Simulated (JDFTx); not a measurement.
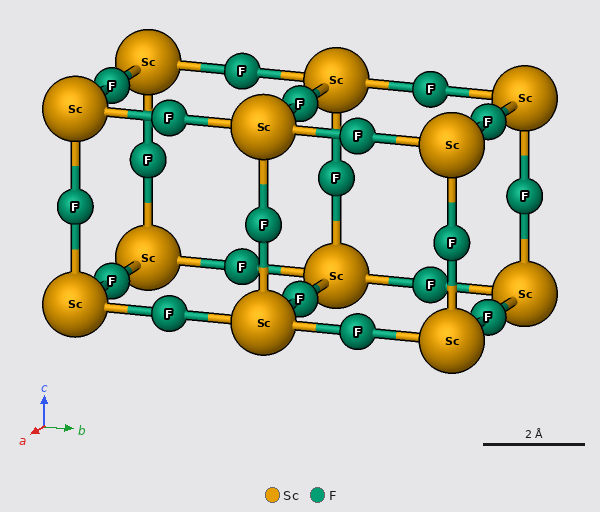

Figure 1. The input geometry (ball-and-stick view of the cell of the calculation, repeated 1 × 2 × 1, seen slightly off an axis). An atom can appear more than once, as a periodic image. Near neighbours in the periodic cell (some may lie outside the picture): Sc has 6 F at 2.01 Å; F has 2 Sc at 2.01 Å.

**Band-structure run of ScF₃**

System: ScF₃ (Pm-3m, 4 atoms in the cell).
Method: Kohn-Sham DFT of a periodic cell, PBEsol, PseudoDojo-SR-PBEsol-0.4.1-standard, no spin polarisation (JDFTx 1.7.0 (patched build)).

The structure derives from an entry of the Crystallography Open Database.

## Log
```
*************** JDFTx 1.7.0 (patched build) ***************

Input parsed successfully to the following command list (including defaults):
[... the input with its defaults ...]

---------- Initializing the Grid ----------
R =
[      7.58243            0            0  ]
[            0      7.58243            0  ]
[            0            0      7.58243  ]
unit cell volume = 435.939
G =
[    0.82865          0          0  ]
[          0    0.82865          0  ]
[          0          0    0.82865  ]
Minimum fftbox size, Smin = [  64  64  64  ]
Chosen fftbox size, S = [  64  64  64  ]

---------- Initializing tighter grid for wavefunction operations ----------
R =
[      7.58243            0            0  ]
[            0      7.58243            0  ]
[            0            0      7.58243  ]
unit cell volume = 435.939
G =
[    0.82865          0          0  ]
[          0    0.82865          0  ]
[          0          0    0.82865  ]
Minimum fftbox size, Smin = [  48  48  48  ]
Chosen fftbox size, S = [  48  48  48  ]

---------- Exchange Correlation functional ----------
Initalized PBEsol GGA exchange.
Initalized PBEsol GGA correlation.

---------- Setting up pseudopotentials ----------
Width of ionic core gaussian charges (only for fluid interactions / plotting) set to 0

Reading pseudopotential file 'pseudo/Sc.upf':
  'Sc' pseudopotential, 'PBESOL' functional
  Generated using ONCVPSP code by D. R. Hamann
  11 valence electrons, 4 orbitals, 6 projectors, 1001 radial grid points, with lMax = 2
    3S    l: 0   occupation:  2.0   eigenvalue: -2.016660
    3P    l: 1   occupation:  6.0   eigenvalue: -1.232879
    3D    l: 2   occupation:  1.0   eigenvalue: -0.119303
    4S    l: 0   occupation:  2.0   eigenvalue: -0.153917
  Core radius for overlap checks: 1.60 bohrs.

Reading pseudopotential file 'pseudo/F.upf':
  'F' pseudopotential, 'PBESOL' functional
  Generated using ONCVPSP code by D. R. Hamann
  7 valence electrons, 2 orbitals, 5 projectors, 832 radial grid points, with lMax = 2
    2S    l: 0   occupation:  2.0   eigenvalue: -1.092210
    2P    l: 1   occupation:  5.0   eigenvalue: -0.406148
  Core radius for overlap checks: 1.56 bohrs.

Initialized 2 species with 4 total atoms.

Folded 50 k-points by 1x1x1 to 50 k-points.

---------- Setting up k-points, bands, fillings ----------
No reducable k-points.
Computing the number of bands and number of electrons
Calculating initial fillings.
nElectrons:  32.000000   nBands: 23   nStates: 50

----- Setting up reduced wavefunction bases (one per k-point) -----
average nbasis = 5668.600 , ideal nbasis = 5667.525

---------- Setting up ewald sum ----------
Optimum gaussian width for ewald sums = 2.400906 bohr.
Real space sum over 1331 unit cells with max indices [  5  5  5  ]
Reciprocal space sum over 2197 terms with max indices [  6  6  6  ]

---------- Allocating electronic variables ----------
Reading n from file 'run.n' ... done
Initializing wave functions:  linear combination of atomic orbitals
Note: number of bands (23) exceeds available atomic orbitals (22)

----------- Band structure minimization -------------
Minimization will be done independently for each quantum number.

---- Minimization of quantum number:     0  [ +0.0000000 +0.0000000 +0.0000000 ]  0.040000000 ----
BandDavidson: Iter:   0  Eband: -0.182825865482241
BandDavidson: Iter:   1  Eband: -0.193288555134924  dEband: -1.046269e-02
BandDavidson: Iter:   2  Eband: -0.196074392214101  dEband: -2.785837e-03
BandDavidson: Iter:   3  Eband: -0.197140878550419  dEband: -1.066486e-03
[... 619 lines of inner loops ...]
BandDavidson: Iter:   8  Eband: -0.186268105369025  dEband: -1.050766e-06
BandDavidson: Iter:   9  Eband: -0.186268537767082  dEband: -4.323981e-07
BandDavidson: Converged (dEband<1.000000e-06)
	FillingsUpdate:  mu: +0.100000000  nElectrons: 32.000000

Dumping 'bands.eigStats' ...
	eMin: -1.689689 at state 21 ( [ +0.000000 +0.000000 +0.000000 ] spin 0 )
	HOMO: -0.010717 at state 49 ( [ +0.500000 +0.500000 +0.500000 ] spin 0 )
	mu  : +0.100000
	LUMO: +0.221352 at state 0 ( [ +0.000000 +0.000000 +0.000000 ] spin 0 )
	eMax: +0.586459 at state 0 ( [ +0.000000 +0.000000 +0.000000 ] spin 0 )
	HOMO-LUMO gap: +0.232069
	Optical gap  : +0.251981 at state 0 ( [ +0.000000 +0.000000 +0.000000 ] spin 0 )
Done!
```

This output came from the following input.

## The input
```
include ScF3.lattice
coords-type Lattice
include ScF3.ionpos

ion-species pseudo/Sc.upf
ion-species pseudo/F.upf
elec-cutoff 42 336
elec-ex-corr gga-PBEsol
elec-smearing Fermi 0.0018374661
elec-n-bands 23
electronic-minimize nIterations 30 energyDiffThreshold 1e-06
davidson-band-ratio 1.3
forces-output-coords Cartesian
include path.kpoints
symmetries none
fix-electron-density run.$VAR

dump-name bands.$VAR
dump End Ecomponents EigStats BandEigs Kpoints Forces
```

## File ScF3.lattice
```
lattice \
    7.5824315888     0.0000000000     0.0000000000 \
    0.0000000000     7.5824315888     0.0000000000 \
    0.0000000000     0.0000000000     7.5824315888
```

## File ScF3.ionpos
```
ion Sc     0.0000000000     0.0000000000     0.0000000000 1
ion F      0.0000000000     0.0000000000     0.5000000000 1
ion F      0.0000000000     0.5000000000     0.0000000000 1
ion F      0.5000000000     0.0000000000     0.0000000000 1
```

## File path.kpoints
```
kpoint +0.0000000000 +0.0000000000 +0.0000000000 0.020000000000
kpoint +0.0000000000 +0.0833333333 +0.0000000000 0.020000000000
kpoint +0.0000000000 +0.1666666667 +0.0000000000 0.020000000000
kpoint +0.0000000000 +0.2500000000 +0.0000000000 0.020000000000
kpoint +0.0000000000 +0.3333333333 +0.0000000000 0.020000000000
kpoint +0.0000000000 +0.4166666667 +0.0000000000 0.020000000000
kpoint +0.0000000000 +0.5000000000 +0.0000000000 0.020000000000
kpoint +0.0833333333 +0.5000000000 +0.0000000000 0.020000000000
kpoint +0.1666666667 +0.5000000000 +0.0000000000 0.020000000000
kpoint +0.2500000000 +0.5000000000 +0.0000000000 0.020000000000
kpoint +0.3333333333 +0.5000000000 +0.0000000000 0.020000000000
kpoint +0.4166666667 +0.5000000000 +0.0000000000 0.020000000000
kpoint +0.5000000000 +0.5000000000 +0.0000000000 0.020000000000
kpoint +0.4444444444 +0.4444444444 +0.0000000000 0.020000000000
kpoint +0.3888888889 +0.3888888889 +0.0000000000 0.020000000000
kpoint +0.3333333333 +0.3333333333 +0.0000000000 0.020000000000
kpoint +0.2777777778 +0.2777777778 +0.0000000000 0.020000000000
kpoint +0.2222222222 +0.2222222222 +0.0000000000 0.020000000000
kpoint +0.1666666667 +0.1666666667 +0.0000000000 0.020000000000
kpoint +0.1111111111 +0.1111111111 +0.0000000000 0.020000000000
kpoint +0.0555555556 +0.0555555556 +0.0000000000 0.020000000000
kpoint +0.0000000000 +0.0000000000 +0.0000000000 0.020000000000
kpoint +0.0454545455 +0.0454545455 +0.0454545455 0.020000000000
kpoint +0.0909090909 +0.0909090909 +0.0909090909 0.020000000000
kpoint +0.1363636364 +0.1363636364 +0.1363636364 0.020000000000
kpoint +0.1818181818 +0.1818181818 +0.1818181818 0.020000000000
kpoint +0.2272727273 +0.2272727273 +0.2272727273 0.020000000000
kpoint +0.2727272727 +0.2727272727 +0.2727272727 0.020000000000
kpoint +0.3181818182 +0.3181818182 +0.3181818182 0.020000000000
kpoint +0.3636363636 +0.3636363636 +0.3636363636 0.020000000000
kpoint +0.4090909091 +0.4090909091 +0.4090909091 0.020000000000
kpoint +0.4545454545 +0.4545454545 +0.4545454545 0.020000000000
kpoint +0.5000000000 +0.5000000000 +0.5000000000 0.020000000000
kpoint +0.4500000000 +0.5000000000 +0.4500000000 0.020000000000
kpoint +0.4000000000 +0.5000000000 +0.4000000000 0.020000000000
kpoint +0.3500000000 +0.5000000000 +0.3500000000 0.020000000000
kpoint +0.3000000000 +0.5000000000 +0.3000000000 0.020000000000
kpoint +0.2500000000 +0.5000000000 +0.2500000000 0.020000000000
kpoint +0.2000000000 +0.5000000000 +0.2000000000 0.020000000000
kpoint +0.1500000000 +0.5000000000 +0.1500000000 0.020000000000
kpoint +0.1000000000 +0.5000000000 +0.1000000000 0.020000000000
kpoint +0.0500000000 +0.5000000000 +0.0500000000 0.020000000000
kpoint +0.0000000000 +0.5000000000 +0.0000000000 0.020000000000
kpoint +0.5000000000 +0.5000000000 +0.0000000000 0.020000000000
kpoint +0.5000000000 +0.5000000000 +0.0833333333 0.020000000000
kpoint +0.5000000000 +0.5000000000 +0.1666666667 0.020000000000
kpoint +0.5000000000 +0.5000000000 +0.2500000000 0.020000000000
kpoint +0.5000000000 +0.5000000000 +0.3333333333 0.020000000000
kpoint +0.5000000000 +0.5000000000 +0.4166666667 0.020000000000
kpoint +0.5000000000 +0.5000000000 +0.5000000000 0.020000000000
```

Launch command:
```bash
jdftx -c 1 -i bands.in -o bands.out
```

## Summary

```csv
quantity,value
outcome,converged
space group (tolerance 0.01 Å),Pm-3m (221)
electrons treated,32
gap on the band path,6.31 eV
hardware,"1 thread of Arm Neoverse V2, 24 GiB of memory available, shared host"
wall time,59 s
peak memory,0.17 GiB
```
